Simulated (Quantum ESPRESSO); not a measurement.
# MgO (Periclase): potentials for phonons, part 2 of 3

Wanted: the same phonon run on MgO (Periclase) at several levels.

Quantum ESPRESSO 7.5; DFT LDA, scalar-relativistic, plane waves, PseudoDojo norm-conserving pseudopotentials.

So far. Step 2 (A probe with smearing): A gap of 4.7 eV opens on this mesh, so the crystal is taken as an insulator; the start stands at -6.5 GPa. Step 4 (Self-consistent run for the response): The cell stands at -0.046 GPa, close enough for phonons. The relaxed cell has a = 4.160 Å (conventional setting).

The database entry behind the starting cell differs from later determinations by our own check (about 0.1 % long), so it need not match the best structure at ambient conditions.

## 5. Linear response at Γ

At q = 0 one unit cell holds all displacements; symmetry groups them into irreducible representations that are solved one by one. The response to a field gives ε∞ and the Born charges, which polar modes need.

Input file ph.in:

```
phonons
&inputph
   prefix = 'x'
   outdir = './tmp'
   fildyn = 'g.dyn'
   tr2_ph = 1.0d-18
   epsil = .true.
/
0.000000000000 0.000000000000 0.000000000000
```

Started as:

```bash
OMP_NUM_THREADS=1 mpirun -n 4 ph.x -nk 4 -in ph.in > ph.out
```

Log:

```text
[banners, grids, parts of the stress and lines that vanish by symmetry left out]
[banner, memory and clock lines left out]
Program PHONON v.7.5

     ./tmp/x.save/

     IMPORTANT: XC functional enforced from input :
     Exchange-correlation= PW
                           (   1   4   0   0   0   0   0)
     Any further DFT definition will be discarded
     Please, verify this is what you really want

     G-vector sticks info

     Reading collected, re-writing distributed wavefunctions in ./tmp/

     Number and degeneracy of irreps per q-point
       N         xq(1)         xq(2)         xq(3)   N irreps
       1   0.000000000   0.000000000   0.000000000       2
        3   3

     Calculation of q =    0.0000000   0.0000000   0.0000000

     phonons

     bravais-lattice index     =            2
     lattice parameter (alat)  =       7.8616  a.u.
     unit-cell volume          =     121.4713 (a.u.)^3
     number of atoms/cell      =            2
     number of atomic types    =            2
     kinetic-energy cut-off    =      84.0000  Ry
     charge density cut-off    =     336.0000  Ry
     convergence threshold     =      1.0E-18
     beta                      =       0.7000
     number of iterations used =            4
     Exchange-correlation= PW
                           (   1   4   0   0   0   0   0)

     celldm(1)=    7.86161  celldm(2)=    0.00000  celldm(3)=    0.00000
     celldm(4)=    0.00000  celldm(5)=    0.00000  celldm(6)=    0.00000

     crystal axes: (cart. coord. in units of alat)
               a(1) = ( -0.5000  0.0000  0.5000 )
               a(2) = (  0.0000  0.5000  0.5000 )
               a(3) = ( -0.5000  0.5000  0.0000 )

     reciprocal axes: (cart. coord. in units 2 pi/alat)
               b(1) = ( -1.0000 -1.0000  1.0000 )
               b(2) = (  1.0000  1.0000  1.0000 )
               b(3) = ( -1.0000  1.0000 -1.0000 )

     Atoms inside the unit cell:

     Cartesian axes

     site n.  atom      mass           positions (alat units)
        1  Mg     24.3050   tau(    1) = (    0.00000    0.00000    0.00000  )
        2  O      15.9990   tau(    2) = (   -0.50000    0.50000    0.50000  )

     Computing dynamical matrix for
                    q = (   0.0000000   0.0000000   0.0000000 )

     49 Sym.Ops. (with q -> -q+G )

     G cutoff =  526.0197  (  12627 G-vectors)     FFT grid: ( 36, 36, 36)
     number of k points=    72
                       cart. coord. in units 2pi/alat
        k(    1) = (   0.0000000   0.0000000   0.0000000), wk =   0.0011574
        k(    2) = (  -0.0833333   0.0833333  -0.0833333), wk =   0.0092593
        k(    3) = (  -0.1666667   0.1666667  -0.1666667), wk =   0.0092593
        [... further k-points left out ...]

     PseudoPot. # 1 for Mg read from file:
     ./pseudo/Mg.upf
     Pseudo is Norm-conserving, Zval = 10.0
     Using radial grid of 1510 points,  4 beta functions with:
                l(1) =   0
                l(2) =   0
                l(3) =   1
                l(4) =   1

     PseudoPot. # 2 for O  read from file:
     ./pseudo/O.upf
     Pseudo is Norm-conserving + core correction, Zval =  6.0
     Using radial grid of  926 points,  5 beta functions with:
                l(1) =   0
                l(2) =   0
                l(3) =   1
                l(4) =   1
                l(5) =   2

     Mode symmetry, O_h (m-3m)  point group:

     Electric field:
     Dielectric constant
     Born effective charges as d Force / d E

     Atomic displacements:
     There are    2 irreducible representations

     Representation     1      3 modes -  To be done

     Representation     2      3 modes -  To be done

     Alpha used in Ewald sum =   2.8000

     Electric Fields Calculation

      iter #   1   av.it.:   5.9
      thresh= 1.000E-02 alpha_mix =  0.700 |ddv_scf|^2 =  8.633E-09

      iter #   2   av.it.:  11.5
      thresh= 9.291E-06 alpha_mix =  0.700 |ddv_scf|^2 =  9.350E-11

      iter #   3   av.it.:  11.6
      thresh= 9.670E-07 alpha_mix =  0.700 |ddv_scf|^2 =  6.544E-12

      iter #   4   av.it.:  11.7
      thresh= 2.558E-07 alpha_mix =  0.700 |ddv_scf|^2 =  8.786E-14

      iter #   5   av.it.:  11.5
      thresh= 2.964E-08 alpha_mix =  0.700 |ddv_scf|^2 =  3.264E-16

      iter #   6   av.it.:  11.7
      thresh= 1.807E-09 alpha_mix =  0.700 |ddv_scf|^2 =  1.195E-18

      iter #   7   av.it.:  12.1
      thresh= 1.093E-10 alpha_mix =  0.700 |ddv_scf|^2 =  2.242E-20

     End of electric fields calculation

          Dielectric constant in cartesian axis

          (       3.171220976      -0.000000000      -0.000000000 )
          (      -0.000000000       3.171220976       0.000000000 )
          (      -0.000000000       0.000000000       3.171220976 )

          Effective charges (d Force / dE) in cartesian axis without acoustic sum rule applied (asr)

           atom    1  Mg    Mean Z*:        1.97182
      Ex  (        1.97182        0.00000        0.00000 )
      Ey  (        0.00000        1.97182       -0.00000 )
      Ez  (        0.00000       -0.00000        1.97182 )
           atom    2  O     Mean Z*:       -1.97155
      Ex  (       -1.97155        0.00000        0.00000 )
      Ey  (        0.00000       -1.97155       -0.00000 )
      Ez  (        0.00000       -0.00000       -1.97155 )

          Effective charges Sum: Mean:        0.00027
              0.00027        0.00000        0.00000
              0.00000        0.00027       -0.00000
              0.00000       -0.00000        0.00027

          Effective charges (d Force / dE) in cartesian axis with asr applied:
           atom    1  Mg    Mean Z*:        1.97168
      E*x (        1.97168       -0.00000       -0.00000 )
      E*y (        0.00000        1.97168        0.00000 )
      E*z (       -0.00000        0.00000        1.97168 )
           atom    2  O     Mean Z*:       -1.97168
      E*x (       -1.97168        0.00000        0.00000 )
      E*y (       -0.00000       -1.97168       -0.00000 )
      E*z (        0.00000       -0.00000       -1.97168 )

     Representation #   1 modes #   1   2   3

     Self-consistent Calculation

      iter #   1   av.it.:   7.0
      thresh= 1.000E-02 alpha_mix =  0.700 |ddv_scf|^2 =  1.123E-06

      iter #   2   av.it.:  11.8
      thresh= 1.060E-04 alpha_mix =  0.700 |ddv_scf|^2 =  5.875E-09

      iter #   3   av.it.:  11.9
      thresh= 7.665E-06 alpha_mix =  0.700 |ddv_scf|^2 =  1.341E-10

      iter #   4   av.it.:  11.8
      thresh= 1.158E-06 alpha_mix =  0.700 |ddv_scf|^2 =  1.064E-12

      iter #   5   av.it.:  12.0
      thresh= 1.031E-07 alpha_mix =  0.700 |ddv_scf|^2 =  8.512E-16

      iter #   6   av.it.:  12.2
      thresh= 2.917E-09 alpha_mix =  0.700 |ddv_scf|^2 =  2.095E-17

      iter #   7   av.it.:  12.4
      thresh= 4.577E-10 alpha_mix =  0.700 |ddv_scf|^2 =  9.013E-20

     End of self-consistent calculation

     Convergence has been achieved

     Representation #   2 modes #   4   5   6

     Self-consistent Calculation

      iter #   1   av.it.:   7.9
      thresh= 1.000E-02 alpha_mix =  0.700 |ddv_scf|^2 =  4.370E-06

      iter #   2   av.it.:  11.8
      thresh= 2.090E-04 alpha_mix =  0.700 |ddv_scf|^2 =  1.826E-08

      iter #   3   av.it.:  12.4
      thresh= 1.351E-05 alpha_mix =  0.700 |ddv_scf|^2 =  8.716E-11

      iter #   4   av.it.:  12.2
      thresh= 9.336E-07 alpha_mix =  0.700 |ddv_scf|^2 =  5.192E-12

      iter #   5   av.it.:  12.2
      thresh= 2.279E-07 alpha_mix =  0.700 |ddv_scf|^2 =  2.985E-14

      iter #   6   av.it.:  12.1
      thresh= 1.728E-08 alpha_mix =  0.700 |ddv_scf|^2 =  4.349E-17

      iter #   7   av.it.:  11.8
      thresh= 6.595E-10 alpha_mix =  0.700 |ddv_scf|^2 =  3.111E-18

      iter #   8   av.it.:  12.4
      thresh= 1.764E-10 alpha_mix =  0.700 |ddv_scf|^2 =  5.479E-21

     End of self-consistent calculation

     Convergence has been achieved

     Number of q in the star =    1
     List of q in the star:
          1   0.000000000   0.000000000   0.000000000

          Dielectric constant in cartesian axis

          (       3.171220976      -0.000000000      -0.000000000 )
          (      -0.000000000       3.171220976       0.000000000 )
          (      -0.000000000       0.000000000       3.171220976 )

          Effective charges (d Force / dE) in cartesian axis without acoustic sum rule applied (asr)

           atom    1  Mg    Mean Z*:        1.97182
      Ex  (        1.97182        0.00000        0.00000 )
      Ey  (        0.00000        1.97182       -0.00000 )
      Ez  (        0.00000       -0.00000        1.97182 )
           atom    2  O     Mean Z*:       -1.97155
      Ex  (       -1.97155        0.00000        0.00000 )
      Ey  (        0.00000       -1.97155       -0.00000 )
      Ez  (        0.00000       -0.00000       -1.97155 )

          Effective charges Sum: Mean:        0.00027
              0.00027        0.00000        0.00000
              0.00000        0.00027       -0.00000
              0.00000       -0.00000        0.00027

          Effective charges (d Force / dE) in cartesian axis with asr applied:
           atom    1  Mg    Mean Z*:        1.97168
      E*x (        1.97168       -0.00000       -0.00000 )
      E*y (        0.00000        1.97168        0.00000 )
      E*z (       -0.00000        0.00000        1.97168 )
           atom    2  O     Mean Z*:       -1.97168
      E*x (       -1.97168        0.00000        0.00000 )
      E*y (       -0.00000       -1.97168       -0.00000 )
      E*z (        0.00000       -0.00000       -1.97168 )

     Diagonalizing the dynamical matrix

     q = (    0.000000000   0.000000000   0.000000000 )

 **************************************************************************
     freq (    1) =       0.084361 [THz] =       2.813991 [cm-1]
     freq (    2) =       0.084361 [THz] =       2.813991 [cm-1]
     freq (    3) =       0.084361 [THz] =       2.813991 [cm-1]
     freq (    4) =      12.269548 [THz] =     409.268070 [cm-1]
     freq (    5) =      12.269548 [THz] =     409.268070 [cm-1]
     freq (    6) =      12.269548 [THz] =     409.268070 [cm-1]
 **************************************************************************

     Mode symmetry, O_h (m-3m)  point group:

     freq (   1-   3) =          2.8  [cm-1]   --> T_1u G_15  G_4- I
     freq (   4-   6) =        409.3  [cm-1]   --> T_1u G_15  G_4- I
```

Run time: 2.1 min. Hardware: 4 MPI ranks of Arm Neoverse V1, shared host; 8.2 min of CPU time.

Read from the output:

```yaml
miss_of_the_charge_sum_rule: 2.70e-4 e
largest_acoustic_frequency_at_the_zone_centre_before_the_sum_rule: 2.81 cm⁻¹
highest_optical_zone_centre_mode_no_lo_to_term: 409.3 cm⁻¹
lowest_optical_zone_centre_mode: 409.3 cm⁻¹
mean_high_frequency_dielectric_constant: 3.171
largest_born_charge_in_size_third_of_the_trace: 1.972 e
```

Born charge (rows field, columns displacement), before the sum rule (e), principal values of the symmetric part by kind of site:

```csv
atom,atoms with these values,low,middle,high,mean
Mg1,1,1.97,1.97,1.97,1.97
O2,1,-1.97,-1.97,-1.97,-1.97
```

In full for Mg1:

```
1.97 0.00 0.00
0.00 1.97 0.00
0.00 0.00 1.97
```

High-frequency dielectric tensor:

```
3.17 0.00 0.00
0.00 3.17 0.00
0.00 0.00 3.17
```

The acoustic modes at Γ come out as far as 2.8 cm⁻¹ from zero, where they should vanish, a small numerical error; the Born charges miss their sum rule by 2.7e-4 e, which is good.

## 6. Zone-centre analysis

A rigid shift of the crystal must cost nothing, but grids and finite bases break this; the acoustic sum rule is imposed before the matrix is diagonalised again. With Born charges the intensities follow, and the static dielectric tensor.

Input file dynmat.in:

```
&input
   fildyn = 'g.dyn'
   asr = 'simple'
   fileig = 'dynmat.eig'
   lperm = .true.
/
```

Started as:

```bash
dynmat.x -in dynmat.in > dynmat.out
```

Log:

```text
[banner, memory and clock lines left out]
Program DYNMAT v.7.5

     Reading Dynamical Matrix from file g.dyn
     ...Force constants read
     ...epsilon and Z* read
     A direction for q was not specified:TO-LO splitting will be absent

     Polarizability (A^3 units)
     multiply by 0.580134 for Clausius-Mossotti correction
         3.110078   -0.000000   -0.000000
        -0.000000    3.110078    0.000000
        -0.000000    0.000000    3.110078

     IR activities are in (D/A)^2/amu units

# mode   [cm-1]    [THz]      IR
    1     -0.00   -0.0000    0.0000
    2     -0.00   -0.0000    0.0000
    3     -0.00   -0.0000    0.0000
    4    409.26   12.2693    9.2961
    5    409.26   12.2693    9.2961
    6    409.26   12.2693    9.2961

Electronic dielectric permittivity tensor (relative, adimensional)
         3.171221   -0.000000   -0.000000
        -0.000000    3.171221    0.000000
        -0.000000    0.000000    3.171221

 ... with zone-center polar mode contributions
         9.747470    0.000000    0.000000
         0.000000    9.747470    0.000000
         0.000000    0.000000    9.747470
```

It took 0.46 s on 1 thread.

This step gave:

| Item | Value |
| --- | --- |
| mean static dielectric constant | 9.748 |

Unit eigenvectors of the mass-weighted matrix after the sum rule; no LO-TO term. Modes at Γ, with each element's share of the kinetic energy:

```csv
mode,frequency (cm⁻¹),symmetry,Mg %,O %
1,0.0,acoustic,60,40
2,0.0,acoustic,60,40
3,0.0,acoustic,60,40
4,409.3,T1u,40,60
5,409.3,T1u,40,60
6,409.3,T1u,40,60
```

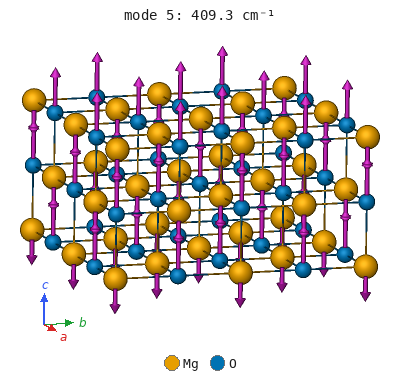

Displacement patterns of mode 5 at Γ; arrows are exaggerated. 2×2×1 conventional cells are drawn. Some periodic images of atoms are drawn too.

Degenerate modes summed, no LO-TO term. Infrared lines, with heights relative to the strongest:

```csv
position (cm⁻¹),lines merged,label,"IR intensity, relative"
409,3,T1u,100
```

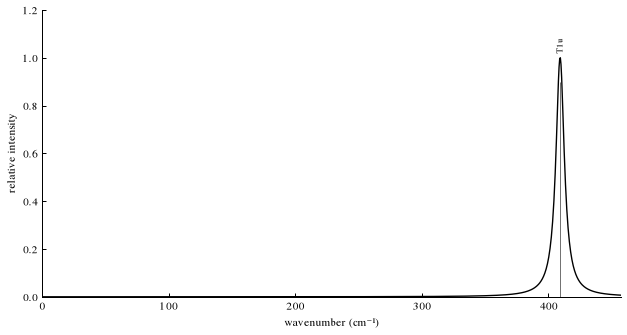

The infrared spectrum, broadened with Lorentzians of width 8 cm⁻¹; bars mark the lines.

Static dielectric tensor (ions relaxed, fixed cell):

```
9.75 0.00 0.00
0.00 9.75 0.00
0.00 0.00 9.75
```

The rule moves no optical mode by more than 0.1 cm⁻¹.

## 7. Modes along a direction of q (1 0 0)

A longitudinal polar mode sets up a macroscopic field that stiffens it; the term hangs on the direction from which q goes to zero.

Input file dynmat.in:

```
&input
   fildyn = 'g.dyn'
   asr = 'simple'
   fileig = 'dynmat.eig'
   q(1) = 1.0
   q(2) = 0.0
   q(3) = 0.0
/
```

Started as:

```bash
dynmat.x -in dynmat.in > dynmat.out
```

Log:

```text
[banner, memory and clock lines left out]
Program DYNMAT v.7.5

     Reading Dynamical Matrix from file g.dyn
     ...Force constants read
     ...epsilon and Z* read

     Polarizability (A^3 units)
     multiply by 0.580134 for Clausius-Mossotti correction
         3.110078   -0.000000   -0.000000
        -0.000000    3.110078    0.000000
        -0.000000    0.000000    3.110078

     IR activities are in (D/A)^2/amu units

# mode   [cm-1]    [THz]      IR
    1     -0.00   -0.0000    0.0000
    2     -0.00   -0.0000    0.0000
    3      0.00    0.0000    0.0000
    4    409.26   12.2693    9.2961
    5    409.26   12.2693    9.2961
    6    717.52   21.5107    9.2961
```

Run time: 0.46 s. Hardware: 1 thread.

Numbers from this step:

```
highest mode moved by the LO-TO term : 717.5 cm⁻¹
```

Zone-centre frequencies as printed; negative means imaginary. Modes:

```csv
mode,frequency (cm⁻¹)
1,0
2,0
3,0
4,409.3
5,409.3
6,717.5
```

The field moves one mode, from 409 to 718 cm⁻¹; the others stay.

## 8. Relaxation, LDA, JTH PAW

Each level has its own equilibrium cell, and frequencies belong to that cell.

The potential files change with the level, under the same file names as before.

This step: DFT LDA, scalar-relativistic, plane waves, JTH PAW pseudopotentials (Quantum ESPRESSO 7.5).

Input file relax.in:

```
&control
   calculation = 'vc-relax'
   prefix = 'x'
   outdir = './tmp'
   pseudo_dir = './pseudo'
   tprnfor = .true.
   tstress = .true.
   forc_conv_thr = 2.0d-05
   etot_conv_thr = 1.0d-07
   nstep = 40
/
&system
   ibrav = 2
   celldm(1) = 7.86160508
   nat = 2
   ntyp = 2
   ecutwfc = 50.0
   ecutrho = 250.0
   occupations = 'fixed'
   nbnd = 10
/
&electrons
   conv_thr = 1.0d-11
   mixing_beta = 0.7
   electron_maxstep = 100
/
&ions
/
&cell
   press_conv_thr = 0.2
/
ATOMIC_SPECIES
 Mg     24.3050  Mg.upf
 O      15.9990  O.upf
ATOMIC_POSITIONS crystal
 Mg     0.000000000   0.000000000   0.000000000
 O      0.500000000   0.500000000   0.500000000
K_POINTS automatic
 10 10 10 0 0 0
```

Started as:

```bash
OMP_NUM_THREADS=1 mpirun -n 4 pw.x -nk 4 -in relax.in > relax.out
```

Log:

```text
[banners, grids, parts of the stress and lines that vanish by symmetry left out]
[banner, memory and clock lines left out]
Program PWSCF v.7.5

[...]
kinetic-energy cutoff     =      50.0000  Ry
     charge density cutoff     =     250.0000  Ry
     scf convergence threshold =      1.0E-11
[...]
energy convergence thresh.=      1.0E-07
     force convergence thresh. =      2.0E-05
     press convergence thresh. =      2.0E-01
     Exchange-correlation= SLA PW NOGX NOGC
                           (   1   4   0   0   0   0   0)
[...]
48 Sym. Ops., with inversion, found
[...]
number of k points=    47
[...]
End of self-consistent calculation
[...]
highest occupied, lowest unoccupied level (ev):     9.1237   14.1542
!    total energy              =    -180.74365893 Ry
[...]
convergence has been achieved in  11 iterations
[...]
kinetic-energy cutoff     =      50.0000  Ry
     charge density cutoff     =     250.0000  Ry
     scf convergence threshold =      1.0E-13
[...]
press convergence thresh. =      2.0E-01
     Exchange-correlation= SLA PW NOGX NOGC
                           (   1   4   0   0   0   0   0)
[...]
48 Sym. Ops., with inversion, found
[...]
number of k points=    47
[...]
End of self-consistent calculation
[...]
highest occupied, lowest unoccupied level (ev):     9.0856   14.0879
!    total energy              =    -180.74367210 Ry
[...]
convergence has been achieved in  13 iterations
[...]
atom    1 type  1   force =    -0.00000000   -0.00000000   -0.00000000
     atom    2 type  2   force =     0.00000000    0.00000000   -0.00000000
     Total force =     0.000000     Total SCF correction =     0.000000
[...]
total   stress  (Ry/bohr**3)                   (kbar)     P=       -0.01
[...]
XML data file, charge density, pseudopotentials, collected wavefunctions
```

Wall time 6.4 s (4 MPI ranks).

Little changed from the start: no atom moved by 0.005 Å and no cell edge by 0.1 %.

Numbers from this step:

- volume per atom: 9.025 Å³
- pressure: -0.001 GPa
- gap on the k-mesh: 5.002 eV

The volume changes by +0.3 % from the cell with which this run began.

## 9. Ground state, LDA, JTH PAW

Input file scf.in:

```
&control
   calculation = 'scf'
   prefix = 'x'
   outdir = './tmp'
   pseudo_dir = './pseudo'
   tprnfor = .true.
   tstress = .true.
/
&system
   ibrav = 2
   celldm(1) = 7.86885873
   nat = 2
   ntyp = 2
   ecutwfc = 50.0
   ecutrho = 250.0
   occupations = 'fixed'
   nbnd = 10
/
&electrons
   conv_thr = 1.0d-12
   mixing_beta = 0.7
   electron_maxstep = 100
/
ATOMIC_SPECIES
 Mg     24.3050  Mg.upf
 O      15.9990  O.upf
ATOMIC_POSITIONS crystal
 Mg     0.000000000   0.000000000   0.000000000
 O      0.500000000   0.500000000   0.500000000
K_POINTS automatic
 12 12 12 0 0 0
```

Started as:

```bash
OMP_NUM_THREADS=1 mpirun -n 4 pw.x -nk 4 -in scf.in > scf.out
```

Log:

```text
[banners, grids, parts of the stress and lines that vanish by symmetry left out]
[banner, memory and clock lines left out]
Program PWSCF v.7.5

[...]
kinetic-energy cutoff     =      50.0000  Ry
     charge density cutoff     =     250.0000  Ry
     scf convergence threshold =      1.0E-12
[...]
Exchange-correlation= SLA PW NOGX NOGC
                           (   1   4   0   0   0   0   0)
[...]
48 Sym. Ops., with inversion, found
[...]
number of k points=    72
[...]
End of self-consistent calculation
[...]
highest occupied, lowest unoccupied level (ev):     9.0856   14.0879
!    total energy              =    -180.74367298 Ry
[...]
convergence has been achieved in  11 iterations
[...]
atom    1 type  1   force =     0.00000000    0.00000000    0.00000000
     atom    2 type  2   force =     0.00000000    0.00000000    0.00000000
     Total force =     0.000000     Total SCF correction =     0.000000
[...]
total   stress  (Ry/bohr**3)                   (kbar)     P=       -0.01
[...]
XML data file, charge density, pseudopotentials, collected wavefunctions
```

It took 2.8 s on 4 MPI ranks.

(Part 2 of 3 ends here.)

[Host names and launcher messages were left out of these logs when they were recorded.]

[Logs are printed without paths, hosts, clocks, repeated set-up lines and the standing remarks that a program may print on its own settings, such as how far it seeks lower states.]

[Hosts, paths, dates, database ids (printed as entryN), source tags and the programs' standing remarks are cut or masked in the printed files.]
